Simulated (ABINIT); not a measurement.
## Geometry relaxation, with input and output: HoN (part 1 of 3)

The run: geometry relaxation of HoN (Fm-3m, 2 atoms in the cell). Method and program: Kohn-Sham DFT of a periodic cell, PBEsol, JTH PAW PBE v2.0, spin-polarised (ABINIT 10.8.3).

The structure derives from an entry of the Crystallography Open Database.

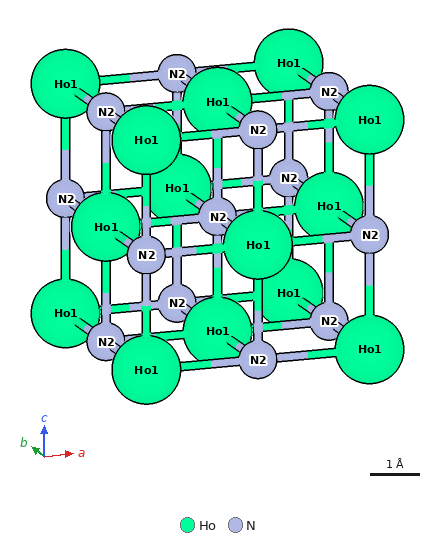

Fig. 1: The structure as given in the input (ball-and-stick view of the cell 4 times as large as that of the calculation, set on its symmetry axes, seen slightly off an axis; atoms are numbered from 1 in the order of the input). An atom can appear more than once, as a periodic image. Near neighbours in the periodic cell (some may lie outside the picture): Ho has 6 N at 2.44 Å; N has 6 Ho at 2.44 Å.

## Input file
```
# Pseudopotentials
pp_dirpath "./"
pseudos "Ho.GGA_PBE-JTH.xml, N.GGA_PBE-JTH.xml"

# Structure
acell 3*1.0 Angstrom
rprim
     0.0000000000     2.4350000000     2.4350000000
     2.4350000000     0.0000000000     2.4350000000
     2.4350000000     2.4350000000     0.0000000000
ntypat 2
znucl 67 7
natom 2
typat 1 2
chkprim 0
chksymtnons 0
tolsym 1.0e-6
xred
            0.0            0.0            0.0
            1/2            1/2            1/2

# Plane-wave basis
ecut 26.0
pawecutdg 48.0
pawxcdev 0
ecutsm 0.5

# k points
kptopt 1
ngkpt 7 7 7
nshiftk 1
shiftk 0.0 0.0 0.0

# Exchange and correlation
ixc -116133

# Bands and occupations
nband 21
occopt 3
tsmear 0.05 eV

# Spin
nsppol 2
spinat
     0.0000000000     0.0000000000     4.0000000000
     0.0000000000     0.0000000000     0.0000000000

# SCF cycle
nstep 80
tolvrs 1.0e-10

# Output
iomode 3
prteig 0
prtebands 0
prtwf 0
prtden 0

# Relaxation
ionmov 2
optcell 2
ntime 50
tolmxf 2.0e-5
dilatmx 1.08
```

Command:
```bash
abinit run.abi > log 2>&1
```

## The program's output
```
.Version 10.8.3 of ABINIT
 Symmetries : space group Fm -3 m (#225); Bravais cF (face-center cubic)
================================================================================
 Values of the parameters that define the memory need of the present run
     intxc =       0    ionmov =       2      iscf =      17    lmnmax =      32
     lnmax =       8     mgfft =      36  mpssoang =       4    mqgrid =    3001
     natom =       2  nloc_mem =       2    nspden =       2   nspinor =       1
    nsppol =       2      nsym =      48    n1xccc =       1    ntypat =       2
    occopt =       3   xclevel =       2
       mpw =        1570          nfft =       46656          nkpt =          20
 PAW method is used; the additional fine FFT grid is defined by:
   mgfftf=        45    nfftf =     91125
================================================================================
================================================================================

--------------------------------------------------------------------------------
------------- Echo of variables that govern the present computation ------------
--------------------------------------------------------------------------------
 -outvars: echo values of preprocessed input variables --------
            acell      1.8897261259E+00  1.8897261259E+00  1.8897261259E+00 Bohr
              amu      1.64930320E+02  1.40067400E+01
          chkprim           0
      chksymtnons           0
          dilatmx      1.08000000E+00
             ecut      2.60000000E+01 Hartree
           ecutsm      5.00000000E-01 Hartree
           ionmov           2
              ixc     -116133
         kptrlatt        7    0    0      0    7    0      0    0    7
          kptrlen      4.55523588E+01
            natom           2
            nband          21
            ngfft          36      36      36
          ngfftdg          45      45      45
             nkpt          20
           nspden           2
           nsppol           2
            nstep          80
             nsym          48
            ntime          50
           ntypat           2
           occopt           3
          optcell           2
        pawecutdg      4.80000000E+01 Hartree
         pawxcdev           0
           prtden           0
        prtebands           0
           prteig           0
            prtwf           0
            rprim      0.0000000000E+00  2.4350000000E+00  2.4350000000E+00
                       2.4350000000E+00  0.0000000000E+00  2.4350000000E+00
                       2.4350000000E+00  2.4350000000E+00  0.0000000000E+00
          spgroup         225
           spinat      0.0000000000E+00  0.0000000000E+00  4.0000000000E+00
                       0.0000000000E+00  0.0000000000E+00  0.0000000000E+00
           tolmxf      2.00000000E-05
           tolsym      1.00000000E-06
           tolvrs      1.00000000E-10
           tsmear      1.83746611E-03 Hartree
            typat      1  2
           useylm           1
           xangst      0.0000000000E+00  0.0000000000E+00  0.0000000000E+00
                       2.4350000000E+00  2.4350000000E+00  2.4350000000E+00
            xcart      0.0000000000E+00  0.0000000000E+00  0.0000000000E+00
                       4.6014831166E+00  4.6014831166E+00  4.6014831166E+00
             xred      0.0000000000E+00  0.0000000000E+00  0.0000000000E+00
                       5.0000000000E-01  5.0000000000E-01  5.0000000000E-01
            znucl       67.00000    7.00000

================================================================================

 chkinp: Checking input parameters for consistency.

================================================================================
== DATASET  1 ==================================================================

--- !DatasetInfo
iteration_state: {dtset: 1, }
dimensions: {natom: 2, nkpt: 20, mband: 21, nsppol: 2, nspinor: 1, nspden: 2, mpw: 1570, }
cutoff_energies: {ecut:  26.0, pawecutdg:  48.0, }
electrons: {nelect:   2.60000000E+01, charge:   0.00000000E+00, occopt:   3.00000000E+00, tsmear:   1.83746611E-03, }
meta: {optdriver: 0, ionmov: 2, optcell: 2, iscf: 17, paral_kgb: 0, }
...

 Real(R)+Recip(G) space primitive vectors, cartesian coordinates (Bohr,Bohr^-1):
 R(1)=  0.0000000  4.6014831  4.6014831  G(1)= -0.1086606  0.1086606  0.1086606
 R(2)=  4.6014831  0.0000000  4.6014831  G(2)=  0.1086606 -0.1086606  0.1086606
 R(3)=  4.6014831  4.6014831  0.0000000  G(3)=  0.1086606  0.1086606 -0.1086606
 Unit cell volume ucvol=  1.9486036E+02 bohr^3
 Angles (23,13,12)=  6.00000000E+01  6.00000000E+01  6.00000000E+01 degrees

 Coarse grid specifications (used for wave-functions):

 getcut: wavevector=  0.0000  0.0000  0.0000  ngfft=  36  36  36
         ecut(hartree)=     30.326   => boxcut(ratio)=   2.23159

 getcut : COMMENT -
  Note that boxcut > 2.2 ; recall that boxcut=Gcut(box)/Gcut(sphere) = 2
  is sufficient for exact treatment of convolution.
  Such a large boxcut is a waste : you could raise ecut
  e.g. ecut=   37.756271 Hartrees makes boxcut=2

 Fine grid specifications (used for densities):

 getcut: wavevector=  0.0000  0.0000  0.0000  ngfft=  45  45  45
         ecut(hartree)=     55.987   => boxcut(ratio)=   2.00738

--- Pseudopotential description ------------------------------------------------
- pspini: atom type   1  psp file is ./Ho.GGA_PBE-JTH.xml
 Pseudopotential format is: paw10
 basis_size (lnmax)=  8 (lmn_size= 32), orbitals=   0   0   1   1   2   2   3   3
 Spheres core radius: rc_sph= 2.50648956
 Shapefunction is SIN type: shapef(r)=[sin(pi*r/rshp)/(pi*r/rshp)]**2
 Radius for shape functions =  2.31396217
 Compensation charge density is not taken into account in XC energy/potential

- pspini: atom type   2  psp file is ./N.GGA_PBE-JTH.xml
 Pseudopotential format is: paw10
 basis_size (lnmax)=  4 (lmn_size=  8), orbitals=   0   0   1   1
 Spheres core radius: rc_sph= 1.20497474
 Shapefunction is SIN type: shapef(r)=[sin(pi*r/rshp)/(pi*r/rshp)]**2
 Radius for shape functions =  1.00243812
 Compensation charge density is not taken into account in XC energy/potential

   2.24338452E+03                                ecore*ucvol(ha*bohr**3)
--------------------------------------------------------------------------------

================================================================================

=== [ionmov= 2] Broyden-Fletcher-Goldfarb-Shanno method (forces)
================================================================================

--- Iteration: ( 1/50) Internal Cycle: (1/1)
--------------------------------------------------------------------------------

---SELF-CONSISTENT-FIELD CONVERGENCE--------------------------------------------

--- !BeginCycle
iteration_state: {dtset: 1, itime: 1, icycle: 1, }
solver: {iscf: 17, nstep: 80, nline: 4, wfoptalg: 10, }
tolerances: {tolvrs: 1.00E-10, }
...

     iter   Etot(hartree)      deltaE(h)  residm     nres2   difmagsph maxmagsph
 ETOT  1  -182.29602549470    -1.823E+02 7.966E+00 1.582E+03 5.261E-01 5.261E-01
 ETOT  2  -205.08199822924    -2.279E+01 3.100E+00 4.293E+03 6.857E-01 1.212E+00
 ETOT  3  -187.19065153352     1.789E+01 5.203E+00 1.457E+03 1.269E+00 3.281E-01
 ETOT  4  -182.76911366901     4.422E+00 5.147E+00 7.462E+02 1.824E-01 5.105E-01
 ETOT  5  -182.20654805714     5.626E-01 1.376E+00 1.142E+03 1.419E+00 1.313E+00
 ETOT  6  -185.67459520776    -3.468E+00 3.065E+01 9.701E+02 1.364E+00 1.908E-01
 ETOT  7  -184.32849450030     1.346E+00 1.569E-02 9.590E+02 1.055E-01 8.531E-02
 ETOT  8  -181.50643599845     2.822E+00 4.807E-01 1.496E+02 3.884E+00 3.863E+00
 ETOT  9  -181.85647295884    -3.500E-01 2.889E+00 5.091E+02 3.863E+00 1.446E-01
 ETOT 10  -183.03270197513    -1.176E+00 5.401E+00 2.044E+03 1.020E+00 1.020E+00
[... 42 further cycles ...]
 ETOT 53  -181.41662474158    -3.416E-11 4.517E-09 9.116E-08 1.531E-05 3.879E+00
 ETOT 54  -181.41662474139     1.960E-10 1.605E-09 2.154E-08 2.901E-05 3.879E+00
 ETOT 55  -181.41662474140    -1.455E-11 2.942E-09 3.865E-09 7.764E-06 3.879E+00
 ETOT 56  -181.41662474140    -1.137E-12 6.352E-10 1.561E-09 2.352E-06 3.879E+00
 ETOT 57  -181.41662474140    -2.927E-12 1.016E-09 9.067E-10 1.713E-07 3.879E+00
 ETOT 58  -181.41662474140     2.558E-13 3.038E-10 6.897E-10 6.173E-07 3.879E+00
 ETOT 59  -181.41662474141    -2.728E-12 4.107E-10 1.580E-09 4.999E-06 3.879E+00
 ETOT 60  -181.41662474140     1.933E-12 1.101E-10 1.434E-09 6.391E-07 3.879E+00
 ETOT 61  -181.41662474140     1.961E-12 1.686E-10 2.733E-10 8.877E-07 3.879E+00
 ETOT 62  -181.41662474140    -3.411E-13 4.552E-11 3.344E-11 1.361E-06 3.879E+00

 At SCF step   62       nres2   =  3.34E-11 < tolvrs=  1.00E-10 =>converged.

 Cartesian components of stress tensor (hartree/bohr^3)
  sigma(1 1)=  3.83809304E-05  sigma(3 2)=  0.00000000E+00
  sigma(2 2)=  3.83809304E-05  sigma(3 1)=  0.00000000E+00
  sigma(3 3)=  3.83809304E-05  sigma(2 1)=  0.00000000E+00

--- !ResultsGS
iteration_state: {dtset: 1, itime: 1, icycle: 1, }
comment   : Summary of ground state results
lattice_vectors:
- [  0.0000000,   4.6014831,   4.6014831, ]
- [  4.6014831,   0.0000000,   4.6014831, ]
- [  4.6014831,   4.6014831,   0.0000000, ]
lattice_lengths: [   6.50748,    6.50748,    6.50748, ]
lattice_angles: [ 60.000,  60.000,  60.000, ] # degrees, (23, 13, 12)
lattice_volume:   1.9486036E+02
convergence: {deltae: -3.411E-13, res2:  3.344E-11, residm:  4.552E-11, diffor: null, }
etotal    :  -1.81416625E+02
entropy   :   0.00000000E+00
fermie    :   1.81445543E-01
cartesian_stress_tensor: # hartree/bohr^3
- [  3.83809304E-05,   0.00000000E+00,   0.00000000E+00, ]
- [  0.00000000E+00,   3.83809304E-05,   0.00000000E+00, ]
- [  0.00000000E+00,   0.00000000E+00,   3.83809304E-05, ]
pressure_GPa:  -1.1292E+00
xred      :
- [  0.0000E+00,   0.0000E+00,   0.0000E+00, Ho]
- [  5.0000E-01,   5.0000E-01,   5.0000E-01,  N]
cartesian_forces: # hartree/bohr
- [ -0.00000000E+00,  -0.00000000E+00,  -0.00000000E+00, ]
- [ -0.00000000E+00,  -0.00000000E+00,  -0.00000000E+00, ]
force_length_stats: {min:   0.00000000E+00, max:   0.00000000E+00, mean:   0.00000000E+00, }
...

 Integrated electronic and magnetization densities in atomic spheres:
 ------------------------------------------------------------------------------------------------------------
 Radius=ratsph(iatom), smearing ratsm=  0.0000. Diff(up-dn)=approximate z local magnetic moment.
    Atom    Radius    up_density   dn_density  Total(up+dn)  Diff(up-dn)
    1 Ho   2.50649    11.306027     7.426958     18.732985     3.879070
    2  N   1.20497     1.268065     1.212747      2.480812     0.055318
 ------------------------------------------------------------------------------------------------------------
  Sum:                12.574093     8.639705     21.213797     3.934388
 Total magnetization (from the atomic spheres):                3.934388
 Total magnetization (exact up - dn):                          4.015956

---OUTPUT-----------------------------------------------------------------------
```

The PBEsol cell relaxation behind this (2 atoms in its input) needed 11 min of wall time on one thread of Arm Neoverse V1. The host was shared with other jobs, which can slow a run.
